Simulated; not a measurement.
# Electronic density of states of AlV₂C

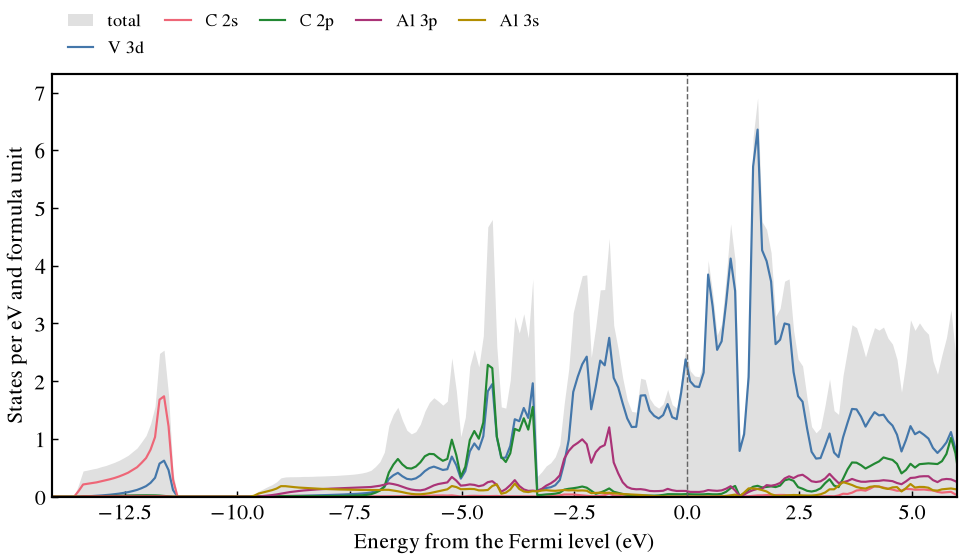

AlV₂C (space group P6₃/mmc, No. 194), with a = 2.888 Å and c = 13.105 Å. Calculated with the r²SCAN functional (a plane-wave cutoff of 500 eV and 12 × 12 × 4 k-points); the density of states was taken on 24 × 24 × 4 k-points. Zero is the Fermi level.

At the Fermi level the density of states is 2.6 states per eV and formula unit, nearly all V 3d (91 %). From the Fermi level filled states run without a break down to −9.6 eV; the lowest 1 eV of this range is a mix of Al 3s (52 %), Al 3p (19 %) and V 4s (17 %). Between −9.6 and 0 eV lie 3.8 filled V 3d states per atom, on average at −2.6 eV.

The structure is taken as given: this run doesn't tell whether it is the form that the compound takes at room conditions.

The run (SCF, bands and DOS, r2SCAN, spin-polarised, AlV2C, 8 atoms, k-mesh 12×12×4, cutoff 500 eV, dense mesh 24×24×4) took 2.4 min on 2 threads of Arm Neoverse V2, shared host.
